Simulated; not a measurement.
**Geometry relaxation, with input and output: Na$_{4}$H$_{5}$C$_{2}$Cl$_{4}$ (part 1 of 4)**

Na$_{4}$H$_{5}$C$_{2}$Cl$_{4}$ (slab, 30 atoms in the cell), computed with DFT PBE+D3(BJ), scalar-relativistic, plane waves, PAW, no spin polarisation.

The structure derives from an entry of the Crystallography Open Database. The input holds or restrains some coordinates. Forces given for the steps count only the free coordinates. It belongs to a series of runs on one base structure; here: 1 butane a cell, tilted, over a hollow Na-Na-Na site. Figures and captions count atoms from 1; the log counts them from 0 in places.

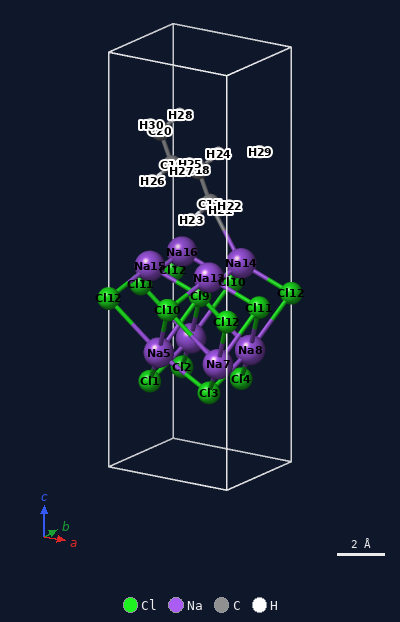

The structure as given in the input (ball-and-stick view of the cell of the calculation, with the vacuum cut short, seen slightly off an axis; atoms are numbered from 1 in the order of the input). An atom can appear more than once, as a periodic image.

**Input**
```yaml
crystal:
  lattice:
    - [7.8849376907, 0.0, 0.0]
    - [-3.9424688454, 6.8285563474, 0.0]
    - [0.0, 0.0, 27.002518499]
  atoms:
    - { symbol: Cl, position: [0.1666666667, 0.3333333333, 0.296268661] }
    - { symbol: Cl, position: [0.1666666667, 0.8333333333, 0.296268661] }
    - { symbol: Cl, position: [0.6666666667, 0.3333333333, 0.296268661] }
    - { symbol: Cl, position: [0.6666666667, 0.8333333333, 0.296268661] }
    - { symbol: Na, position: [0.3333333333, 0.1666666667, 0.3558744406] }
    - { symbol: Na, position: [0.3333333333, 0.6666666667, 0.3558744406] }
    - { symbol: Na, position: [0.8333333333, 0.1666666667, 0.3558744406] }
    - { symbol: Na, position: [0.8333333333, 0.6666666667, 0.3558744406] }
    - { symbol: Cl, position: [0.5, 0.5, 0.4374926213] }
    - { symbol: Cl, position: [0.5, 0.0, 0.4374926213] }
    - { symbol: Cl, position: [0.0, 0.5, 0.4374926213] }
    - { symbol: Cl, position: [0.0, 0.0, 0.4374926213] }
    - { symbol: Na, position: [0.6666666667, 0.3333333333, 0.4804592242] }
    - { symbol: Na, position: [0.6666666667, 0.8333333333, 0.4804592242] }
    - { symbol: Na, position: [0.1666666667, 0.3333333333, 0.4804592242] }
    - { symbol: Na, position: [0.1666666667, 0.8333333333, 0.4804592242] }
    - { symbol: C, position: [0.4279966417, 0.7934342397, 0.5690102236] }
    - { symbol: C, position: [0.3468783516, 0.757213573, 0.6216460546] }
    - { symbol: C, position: [0.1400787582, 0.7292503483, 0.6227237318] }
    - { symbol: C, position: [0.058960468, 0.6930296816, 0.6753632662] }
    - { symbol: H, position: [0.4360940005, 0.9278568902, 0.5535524062] }
    - { symbol: H, position: [0.5776189677, 0.813114835, 0.569365746] }
    - { symbol: H, position: [0.3333333333, 0.6666666667, 0.5448976579] }
    - { symbol: H, position: [0.446095159, 0.8843342035, 0.6451808963] }
    - { symbol: H, position: [0.343773099, 0.6242448674, 0.6365631817] }
    - { symbol: H, position: [0.0408474484, 0.6021242291, 0.5991925934] }
    - { symbol: H, position: [0.1431715436, 0.8622271421, 0.6078103081] }
    - { symbol: H, position: [0.1536113092, 0.8198053428, 0.6994758318] }
    - { symbol: H, position: [-0.0906763602, 0.6733435976, 0.6750077438] }
    - { symbol: H, position: [0.0508631093, 0.5586070311, 0.6908210836] }
basis:
  ecutwfc: 420
kpoints:
  mp_grid: { grid: [2, 2, 1] }
hamiltonian:
  xc: pbe
  dispersion: d3bj
scf:
  occupations: { method: gaussian, width: 0.05 }
output:
  forces: true
  eigenvalues: true
  write_density: true
  write_potential: true
  elf: true
  volumetric_format: npy
relax:
  adjacent_minimum: "off"
  f_tol: 0.04
  max_steps: 100
  constraints: [{ sites: [0, 1, 2, 3, 4, 5, 6, 7] }]
efield:
  axis: 3
  dipole_correction: true
  ramp_width: 0.04
```

Machine: 4 threads of Arm Neoverse V2, 24 GiB of memory available, shared host.

Launched with:
```bash
dft run input.yaml --threads 4 --pin off --max-ram 10240MiB --backend cpu --events-out ev --progress --plain --runs-dir out
```

**Log**
```
Engine: dft, aarch64-unknown-linux-gnu
Pseudopotentials: kind: paw
Pseudopotential: Cl, paw, valence charge 7, recommended cutoff 420 eV (normal), Cl.paw
Pseudopotential: Na, paw, valence charge 9, recommended cutoff 420 eV (normal), Na.paw
Pseudopotential: C, paw, valence charge 4, recommended cutoff 420 eV (normal), C.paw
Pseudopotential: H, paw, valence charge 1, recommended cutoff 420 eV (normal), H.paw
Functional definition: PBE
  parameter kappa = 0.804
  parameter beta = 0.06672455060314922
  exchange = pbe_x(kappa = kappa, mu = beta*pi^2/3)
  correlation = pbe_c(beta = beta)
Crystal: 30 atoms, lattice volume = 1453.890 Å³
Basis set: ecut = 420 eV, 28321 PW (Γ), exchange–correlation on 108×108×384 points (8 copies of the dense FFT grid, shifted against one another)
Bands: 107, of which v1, the nominal top of the filled ones, is band 77 counted from 1 (76 counted from 0)
Symmetry: 1 space group operations
Space group: P1 (ITA 1), of the structure as read, at distance tolerance 1.1e-4 Å
k-points: 4
Non-local potential: Cl, projectors of the file, l = 0: 2, l = 1: 2, l = 2: 2
Non-local potential: Na, projectors of the file, l = 0: 3, l = 1: 2, l = 2: 1
Non-local potential: C, projectors of the file, l = 0: 2, l = 1: 2, l = 2: 1
Non-local potential: H, projectors of the file, l = 0: 2, l = 1: 1
PAW form: soft (Blöchl's): semilocal exchange-correlation on the pseudo side does not see the compensation charge
PAW one-centre angular grid: Cl, 110 points (default); XC on 64 Gauss nodes
PAW one-centre angular grid: Na, 110 points (default); XC on 64 Gauss nodes
PAW one-centre angular grid: C, 110 points (default); XC on 64 Gauss nodes
PAW one-centre angular grid: H, 110 points (default); XC on 64 Gauss nodes
Initial density: superposition of atomic densities (neutral atoms: chi_scale 0, normalization atom), corrected by the library's trained network
Initial wavefunctions: pseudopotential atomic-orbital guess
Functional: x = pbe(κ = 0.804, μ = 0.2195149727645171), c = pbe(β = 0.06672455060314922)
SCF iter   1: F=—  HF=-21716.154789 eV  |F-HF|=—  |Δ(HF+E_count)|=         —  Δρ=5.00e-3  dr2=5.96e0  ethr=1.77e-3  p=1.364 e·Å  D=1.70e-1 V/Å  ΔV_dip=-4.58 eV  dr2_dipole=2.55e0  V_vac-E_F(+/−)=3.36/7.94 eV  ⟨swp⟩=7.5  Hψ=2062  notcnv=0  defer=68
efield: sawtooth ramp at fractional position 0.9779 (placed from the atoms, in the widest stretch of the axis that holds none; the zero of the levels goes with the place), width 0.0400; the density the first Hamiltonian is built on has a dipole p = 1.364 e·Å; the dipole correction subtracts the counter field D = 1.70e-1 V/Å, which shifts the + side's vacuum level by -4.58 eV against the − side's; the planar-averaged density in the ramp window peaks in size at 5.5e-6 e/Å³
preconditioner: auto → Resta (q_TF=auto, 1.877 Å⁻¹)  ε∞=1.8  [insulator: Δε(μ)=0.559 eV  Ē_g=9.491 eV  σ=0.050 eV  W_gap=1.00  n_scr=178 (ndim 8)  ℏωp=8.6 eV  f_vac=0.611  D(μ)=0.00/eV (n_scr^D=0)  ε∞_Penn≈1.8  vacuum switching on, ρ_ref=6.5e-3 e/Å³]
SCF iter   2: F=—  HF=-21752.189077 eV  |F-HF|=—  |Δ(HF+E_count)|=    3.60e1  Δρ=8.44e-2  dr2=2.73e3  ethr=1.77e-3  p=3.306 e·Å  D=4.11e-1 V/Å  ΔV_dip=-11.11 eV  dr2_dipole=2.17e3  V_vac-E_F(+/−)=-1.53/9.58 eV  ⟨swp⟩=3.8  Hψ=666  notcnv=0  defer=102  recentre
preconditioner: auto → LDOS  [metal: Δε(μ)=0.006 eV  Ē_g=7.658 eV  σ=0.050 eV  W_gap=0.07  n_scr=178 (ndim 8)  ℏωp=8.4 eV  f_vac=0.621  D(μ)=56.15/eV (n_scr^D=472)  β→1.0]
SCF iter   3: F=—  HF=-21716.059474 eV  |F-HF|=—  |Δ(HF+E_count)|=    3.61e1  Δρ=4.68e-3  dr2=5.62e0  ethr=1.77e-3  p=1.395 e·Å  D=1.74e-1 V/Å  ΔV_dip=-4.69 eV  dr2_dipole=2.43e0  V_vac-E_F(+/−)=3.31/7.99 eV  ⟨swp⟩=3.5  Hψ=657  notcnv=0  defer=77
SCF iter   4: F=—  HF=-21715.869882 eV  |F-HF|=—  |Δ(HF+E_count)|=   1.90e-1  Δρ=4.42e-3  dr2=5.13e0  ethr=1.77e-3  p=1.384 e·Å  D=1.72e-1 V/Å  ΔV_dip=-4.65 eV  dr2_dipole=2.37e0  V_vac-E_F(+/−)=3.46/8.11 eV  ⟨swp⟩=1.2  Hψ=497  notcnv=0  defer=77
SCF iter   5: F=—  HF=-21715.623435 eV  |F-HF|=—  |Δ(HF+E_count)|=   2.46e-1  Δρ=1.68e-3  dr2=7.73e-1  ethr=1.77e-3  p=1.450 e·Å  D=1.81e-1 V/Å  ΔV_dip=-4.87 eV  dr2_dipole=4.81e-1  V_vac-E_F(+/−)=3.37/8.24 eV  ⟨swp⟩=1.0  Hψ=417  notcnv=0  defer=83
SCF iter   6: F=—  HF=-21715.530819 eV  |F-HF|=—  |Δ(HF+E_count)|=   9.26e-2  Δρ=2.62e-3  dr2=9.83e-1  ethr=5.02e-4  p=1.516 e·Å  D=1.89e-1 V/Å  ΔV_dip=-5.09 eV  dr2_dipole=9.34e-2  V_vac-E_F(+/−)=3.27/8.37 eV  ⟨swp⟩=2.0  Hψ=463  notcnv=0  defer=94
SCF iter   7: F=—  HF=-21715.521341 eV  |F-HF|=—  |Δ(HF+E_count)|=   9.48e-3  Δρ=8.84e-4  dr2=2.58e-1  ethr=5.02e-4  p=1.484 e·Å  D=1.85e-1 V/Å  ΔV_dip=-4.99 eV  dr2_dipole=2.32e-1  V_vac-E_F(+/−)=3.33/8.32 eV  ⟨swp⟩=2.0  Hψ=438  notcnv=0  defer=94
SCF iter   8: F=—  HF=-21715.526944 eV  |F-HF|=—  |Δ(HF+E_count)|=   5.60e-3  Δρ=7.89e-4  dr2=1.20e-1  ethr=1.67e-4  p=1.463 e·Å  D=1.82e-1 V/Å  ΔV_dip=-4.92 eV  dr2_dipole=9.19e-2  V_vac-E_F(+/−)=3.42/8.34 eV  ⟨swp⟩=2.0  Hψ=356  notcnv=0  defer=94
SCF iter   9: F=—  HF=-21715.531901 eV  |F-HF|=—  |Δ(HF+E_count)|=   4.96e-3  Δρ=6.42e-4  dr2=1.61e-1  ethr=7.80e-5  p=1.449 e·Å  D=1.80e-1 V/Å  ΔV_dip=-4.87 eV  dr2_dipole=1.63e-1  V_vac-E_F(+/−)=3.48/8.35 eV  ⟨swp⟩=2.0  Hψ=346  notcnv=0  defer=94
SCF iter  10: F=—  HF=-21715.526001 eV  |F-HF|=—  |Δ(HF+E_count)|=   5.90e-3  Δρ=8.94e-4  dr2=3.41e-1  ethr=7.80e-5  p=1.485 e·Å  D=1.85e-1 V/Å  ΔV_dip=-4.99 eV  dr2_dipole=2.98e-1  V_vac-E_F(+/−)=3.35/8.34 eV  ⟨swp⟩=2.0  Hψ=351  notcnv=0  defer=94
SCF iter  11: F=—  HF=-21715.493232 eV  |F-HF|=—  |Δ(HF+E_count)|=   3.28e-2  Δρ=1.75e-3  dr2=5.47e-1  ethr=7.80e-5  p=1.719 e·Å  D=2.14e-1 V/Å  ΔV_dip=-5.78 eV  dr2_dipole=1.01e-1  V_vac-E_F(+/−)=2.64/8.42 eV  ⟨swp⟩=2.8  Hψ=571  notcnv=0  defer=93
SCF iter  12: F=—  HF=-21715.492592 eV  |F-HF|=—  |Δ(HF+E_count)|=   6.41e-4  Δρ=1.87e-3  dr2=7.82e-1  ethr=7.80e-5  p=1.846 e·Å  D=2.30e-1 V/Å  ΔV_dip=-6.20 eV  dr2_dipole=2.38e-1  V_vac-E_F(+/−)=2.25/8.45 eV  ⟨swp⟩=2.2  Hψ=448  notcnv=0  defer=93
SCF iter  13: F=—  HF=-21715.475450 eV  |F-HF|=—  |Δ(HF+E_count)|=   1.71e-2  Δρ=4.26e-4  dr2=3.89e-2  ethr=7.80e-5  p=1.897 e·Å  D=2.36e-1 V/Å  ΔV_dip=-6.37 eV  dr2_dipole=9.96e-3  V_vac-E_F(+/−)=2.04/8.42 eV  ⟨swp⟩=2.0  Hψ=364  notcnv=0  defer=93
SCF iter  14: F=—  HF=-21715.475807 eV  |F-HF|=—  |Δ(HF+E_count)|=   3.58e-4  Δρ=1.62e-4  dr2=3.99e-3  ethr=2.53e-5  p=1.919 e·Å  D=2.39e-1 V/Å  ΔV_dip=-6.45 eV  dr2_dipole=1.64e-3  V_vac-E_F(+/−)=1.96/8.41 eV  ⟨swp⟩=2.0  Hψ=440  notcnv=0  defer=93
SCF iter  15: F=—  HF=-21715.475966 eV  |F-HF|=—  |Δ(HF+E_count)|=   1.58e-4  Δρ=1.07e-4  dr2=2.02e-3  ethr=2.59e-6  p=1.924 e·Å  D=2.39e-1 V/Å  ΔV_dip=-6.47 eV  dr2_dipole=7.00e-4  V_vac-E_F(+/−)=1.95/8.42 eV  ⟨swp⟩=1.5  Hψ=378  notcnv=0  defer=93
SCF iter  16: F=—  HF=-21715.476035 eV  |F-HF|=—  |Δ(HF+E_count)|=   6.93e-5  Δρ=9.97e-5  dr2=2.17e-3  ethr=1.31e-6  p=1.924 e·Å  D=2.39e-1 V/Å  ΔV_dip=-6.47 eV  dr2_dipole=8.01e-4  V_vac-E_F(+/−)=1.95/8.42 eV  ⟨swp⟩=1.2  Hψ=374  notcnv=0  defer=93
SCF iter  17: F=—  HF=-21715.476042 eV  |F-HF|=—  |Δ(HF+E_count)|=   6.82e-6  Δρ=4.20e-5  dr2=2.54e-4  ethr=1.31e-6  p=1.923 e·Å  D=2.39e-1 V/Å  ΔV_dip=-6.46 eV  dr2_dipole=8.45e-5  V_vac-E_F(+/−)=1.95/8.42 eV  ⟨swp⟩=1.5  Hψ=337  notcnv=0  defer=93
SCF iter  18: F=—  HF=-21715.476054 eV  |F-HF|=—  |Δ(HF+E_count)|=   1.19e-5  Δρ=2.48e-5  dr2=1.40e-4  ethr=1.65e-7  p=1.922 e·Å  D=2.39e-1 V/Å  ΔV_dip=-6.46 eV  dr2_dipole=5.32e-5  V_vac-E_F(+/−)=1.95/8.41 eV  ⟨swp⟩=2.0  Hψ=446  notcnv=0  defer=93
SCF iter  19: F=—  HF=-21715.476056 eV  |F-HF|=—  |Δ(HF+E_count)|=   1.92e-6  Δρ=1.62e-5  dr2=6.27e-5  ethr=9.06e-8  p=1.922 e·Å  D=2.39e-1 V/Å  ΔV_dip=-6.46 eV  dr2_dipole=2.34e-5  V_vac-E_F(+/−)=1.95/8.41 eV  ⟨swp⟩=1.2  Hψ=336  notcnv=0  defer=93
SCF iter  20: F=-21715.476056 eV  HF=-21715.476056 eV  |F-HF|=4.51e-8  |Δ(HF+E_count)|=   5.95e-7  Δρ=5.75e-6  dr2=1.42e-6  ethr=2.60e-8  p=1.923 e·Å  D=2.39e-1 V/Å  ΔV_dip=-6.46 eV  dr2_dipole=9.94e-8  V_vac-E_F(+/−)=1.95/8.41 eV  ⟨swp⟩=29.5  Hψ=4771  notcnv=0
SCF 1 converged in 20 iterations: F = -21715.476056 eV  dr2 = 1.42e-6
  greatest PAW one-centre occupation: 0.999 electrons in one spin orbital (limit 2), on the Na atom at site 12 (counted from 0), in its partial waves of l = 0
relax step   1: F+E_penalty+E_count = -21715.47605614 eV  Δ(F+E_penalty+E_count) = +0.000e0 eV  max|allowed force component| = 3.682e-1 eV/Å  Δτ_max = 0.0000 Å  (20 SCF iters, dr2 threshold 4.00e-5 eV, accepted)
Initial density: handed on by an earlier stage of this run
Initial wavefunctions: those handed on with the density
iter 1 solved again at ethr=1.23e-4 eV; its pass at ethr=3.10e-3 eV (dr2=1.90e-1 eV) is discarded
SCF iter   1: F=—  HF=-21715.566589 eV  |F-HF|=—  |Δ(HF+E_count)|=         —  Δρ=5.18e-3  dr2=1.98e-1  ethr=1.23e-4  p=1.923 e·Å  D=2.39e-1 V/Å  ΔV_dip=-6.46 eV  dr2_dipole=1.45e-3  V_vac-E_F(+/−)=1.96/8.42 eV  ⟨swp⟩=2.0  Hψ=1521  notcnv=0  defer=93
efield: sawtooth ramp at fractional position 0.9779 (handed on by an earlier solve), width 0.0400; the density the first Hamiltonian is built on has a dipole p = 1.923 e·Å; the dipole correction subtracts the counter field D = 2.39e-1 V/Å, which shifts the + side's vacuum level by -6.46 eV against the − side's; the planar-averaged density in the ramp window peaks in size at 3.9e-6 e/Å³
preconditioner: auto → LDOS  [metal: Δε(μ)=0.033 eV  Ē_g=8.810 eV  σ=0.050 eV  W_gap=0.34  n_scr=178 (ndim 8)  ℏωp=8.5 eV  f_vac=0.599  D(μ)=14.90/eV (n_scr^D=64)  β→1.0]
SCF iter   2: F=—  HF=-21715.539308 eV  |F-HF|=—  |Δ(HF+E_count)|=   2.73e-2  Δρ=1.38e-3  dr2=6.99e-2  ethr=1.23e-4  p=1.918 e·Å  D=2.39e-1 V/Å  ΔV_dip=-6.45 eV  dr2_dipole=7.32e-3  V_vac-E_F(+/−)=1.98/8.42 eV  ⟨swp⟩=3.0  Hψ=693  notcnv=0  defer=93
SCF iter   3: F=—  HF=-21715.524681 eV  |F-HF|=—  |Δ(HF+E_count)|=   1.46e-2  Δρ=3.32e-4  dr2=2.05e-3  ethr=4.54e-5  p=1.929 e·Å  D=2.40e-1 V/Å  ΔV_dip=-6.48 eV  dr2_dipole=1.30e-4  V_vac-E_F(+/−)=1.93/8.42 eV  ⟨swp⟩=3.0  Hψ=558  notcnv=0  defer=93
SCF iter   4: F=—  HF=-21715.525234 eV  |F-HF|=—  |Δ(HF+E_count)|=   5.53e-4  Δρ=1.58e-4  dr2=6.84e-4  ethr=1.33e-6  p=1.928 e·Å  D=2.40e-1 V/Å  ΔV_dip=-6.48 eV  dr2_dipole=3.55e-5  V_vac-E_F(+/−)=1.94/8.42 eV  ⟨swp⟩=2.8  Hψ=636  notcnv=0  defer=93
SCF iter   5: F=—  HF=-21715.525155 eV  |F-HF|=—  |Δ(HF+E_count)|=   7.93e-5  Δρ=4.73e-5  dr2=1.27e-4  ethr=4.44e-7  p=1.928 e·Å  D=2.40e-1 V/Å  ΔV_dip=-6.48 eV  dr2_dipole=1.12e-5  V_vac-E_F(+/−)=1.94/8.42 eV  ⟨swp⟩=2.0  Hψ=468  notcnv=0  defer=93
SCF iter   6: F=—  HF=-21715.525170 eV  |F-HF|=—  |Δ(HF+E_count)|=   1.54e-5  Δρ=3.00e-5  dr2=9.63e-5  ethr=8.27e-8  p=1.928 e·Å  D=2.40e-1 V/Å  ΔV_dip=-6.48 eV  dr2_dipole=1.36e-5  V_vac-E_F(+/−)=1.94/8.42 eV  ⟨swp⟩=2.0  Hψ=449  notcnv=0  defer=93
SCF iter   7: F=—  HF=-21715.525190 eV  |F-HF|=—  |Δ(HF+E_count)|=   2.04e-5  Δρ=2.97e-5  dr2=3.99e-5  ethr=6.25e-8  p=1.928 e·Å  D=2.40e-1 V/Å  ΔV_dip=-6.48 eV  dr2_dipole=3.30e-6  V_vac-E_F(+/−)=1.94/8.42 eV  ⟨swp⟩=2.0  Hψ=469  notcnv=0  defer=93
SCF iter   8: F=—  HF=-21715.525192 eV  |F-HF|=—  |Δ(HF+E_count)|=   1.98e-6  Δρ=9.69e-6  dr2=1.27e-5  ethr=2.59e-8  p=1.928 e·Å  D=2.40e-1 V/Å  ΔV_dip=-6.48 eV  dr2_dipole=2.28e-6  V_vac-E_F(+/−)=1.94/8.42 eV  ⟨swp⟩=2.0  Hψ=494  notcnv=0  defer=93
SCF iter   9: F=-21715.525195 eV  HF=-21715.525194 eV  |F-HF|=1.03e-6  |Δ(HF+E_count)|=   1.73e-6  Δρ=4.15e-6  dr2=1.13e-6  ethr=5.50e-9  p=1.927 e·Å  D=2.40e-1 V/Å  ΔV_dip=-6.48 eV  dr2_dipole=9.79e-8  V_vac-E_F(+/−)=1.94/8.42 eV  ⟨swp⟩=23.5  Hψ=3955  notcnv=0
SCF 2 converged in 9 iterations: F = -21715.525195 eV  dr2 = 1.13e-6
[... from here on the iterations of each SCF are left out, up to the last one ...]
relax step   2: F+E_penalty+E_count = -21715.52519518 eV  Δ(F+E_penalty+E_count) = -4.914e-2 eV  max|allowed force component| = 1.250e-1 eV/Å  Δτ_max = 0.1235 Å  (9 SCF iters, dr2 threshold 8.47e-6 eV, accepted)
[... from here on the SCF iterations and repeated set-up lines of each step are left out, up to the last step ...]
SCF 3 converged in 12 iterations: F = -21715.537051 eV  dr2 = 3.20e-8
relax step   3: F+E_penalty+E_count = -21715.53705126 eV  Δ(F+E_penalty+E_count) = -1.186e-2 eV  max|allowed force component| = 6.341e-2 eV/Å  Δτ_max = 0.0671 Å  (12 SCF iters, accepted)
SCF 4 converged in 12 iterations: F = -21715.547169 eV  dr2 = 6.22e-8
relax step   4: F+E_penalty+E_count = -21715.54716944 eV  Δ(F+E_penalty+E_count) = -1.012e-2 eV  max|allowed force component| = 6.768e-2 eV/Å  Δτ_max = 0.1102 Å  (12 SCF iters, accepted)
SCF 5 converged in 14 iterations: F = -21715.556305 eV  dr2 = 1.12e-8
relax step   5: F+E_penalty+E_count = -21715.55630503 eV  Δ(F+E_penalty+E_count) = -9.136e-3 eV  max|allowed force component| = 7.070e-2 eV/Å  Δτ_max = 0.1955 Å  (14 SCF iters, accepted)
SCF 6 converged in 11 iterations: F = -21715.563410 eV  dr2 = 1.20e-6
relax step   6: F+E_penalty+E_count = -21715.56341011 eV  Δ(F+E_penalty+E_count) = -7.105e-3 eV  max|allowed force component| = 9.831e-2 eV/Å  Δτ_max = 0.1950 Å  (11 SCF iters, dr2 threshold 5.00e-6 eV, accepted)
SCF 7 converged in 9 iterations: F = -21715.571058 eV  dr2 = 4.14e-6
relax step   7: F+E_penalty+E_count = -21715.57105788 eV  Δ(F+E_penalty+E_count) = -7.648e-3 eV  max|allowed force component| = 1.456e-1 eV/Å  Δτ_max = 0.1946 Å  (9 SCF iters, dr2 threshold 9.67e-6 eV, accepted)
SCF 8 converged in 8 iterations: F = -21715.576656 eV  dr2 = 1.70e-5
relax step   8: F+E_penalty+E_count = -21715.57665600 eV  Δ(F+E_penalty+E_count) = -5.598e-3 eV  max|allowed force component| = 1.816e-1 eV/Å  Δτ_max = 0.1951 Å  (8 SCF iters, dr2 threshold 2.12e-5 eV, accepted)
SCF 9 converged in 5 iterations: F = -21715.584222 eV  dr2 = 3.10e-5
relax step   9: F+E_penalty+E_count = -21715.58422199 eV  Δ(F+E_penalty+E_count) = -7.566e-3 eV  max|allowed force component| = 1.310e-1 eV/Å  Δτ_max = 0.0851 Å  (5 SCF iters, dr2 threshold 3.30e-5 eV, accepted)
SCF 10 converged in 8 iterations: F = -21715.587973 eV  dr2 = 3.23e-6
relax step  10: F+E_penalty+E_count = -21715.58797279 eV  Δ(F+E_penalty+E_count) = -3.751e-3 eV  max|allowed force component| = 5.576e-2 eV/Å  Δτ_max = 0.0654 Å  (8 SCF iters, dr2 threshold 8.92e-6 eV, accepted)
SCF 11 converged in 12 iterations: F = -21715.589685 eV  dr2 = 6.06e-8
relax step  11: F+E_penalty+E_count = -21715.58968465 eV  Δ(F+E_penalty+E_count) = -1.712e-3 eV  max|allowed force component| = 3.002e-2 eV/Å  Δτ_max = 0.0948 Å  (12 SCF iters, accepted)
SCF 12 converged in 10 iterations: F = -21715.590561 eV  dr2 = 7.86e-8
relax step  12: F+E_penalty+E_count = -21715.59056121 eV  Δ(F+E_penalty+E_count) = -8.766e-4 eV  max|allowed force component| = 2.507e-2 eV/Å  Δτ_max = 0.0693 Å  (10 SCF iters, accepted)
SCF 13 converged in 12 iterations: F = -21715.591879 eV  dr2 = 2.92e-8
relax step  13: F+E_penalty+E_count = -21715.59187873 eV  Δ(F+E_penalty+E_count) = -1.318e-3 eV  max|allowed force component| = 7.122e-2 eV/Å  Δτ_max = 0.1431 Å  (12 SCF iters, accepted)
SCF 14 converged in 6 iterations: F = -21715.592732 eV  dr2 = 2.89e-6
relax step  14: F+E_penalty+E_count = -21715.59273217 eV  Δ(F+E_penalty+E_count) = -8.534e-4 eV  max|allowed force component| = 9.496e-2 eV/Å  Δτ_max = 0.1009 Å  (6 SCF iters, dr2 threshold 3.54e-6 eV, accepted)
SCF 15 converged in 8 iterations: F = -21715.594139 eV  dr2 = 6.69e-7
```

The PBE+D3(BJ) relaxation behind this (30 atoms in its input) took 5.3 min of wall time on 4 threads of Arm Neoverse V2. The machine was shared, so the time is rough. The program was a development build.
